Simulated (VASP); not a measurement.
# TiNi: crystal structure

TiNi in the monoclinic space group P2₁/m; a = 2.899 Å, b = 3.973 Å, c = 4.684 Å and β = 101.1°. The picture shows the structure after relaxing cell and atoms with PBEsol in VASP.

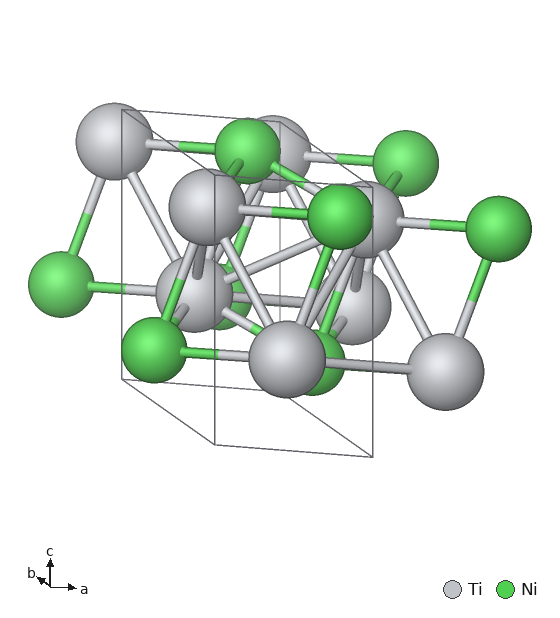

Thin lines mark the conventional cell.

Around each Ti lie eight Ti and seven Ni, 2.49–3.39 Å away. Around each Ni lie seven Ti, 2.49–2.58 Å away.

The conventional cell holds 2 formula units in 53.0 Å³, which makes a density of 6.68 g/cm³.

Measured cost: 96 s on 8 MPI ranks of AMD EPYC 9R45 (Zen 5), shared host (VASP, cell relaxation, PBEsol, spin-polarised, TiNi, 4 atoms, k-mesh 12×10×8, cutoff 450 eV).
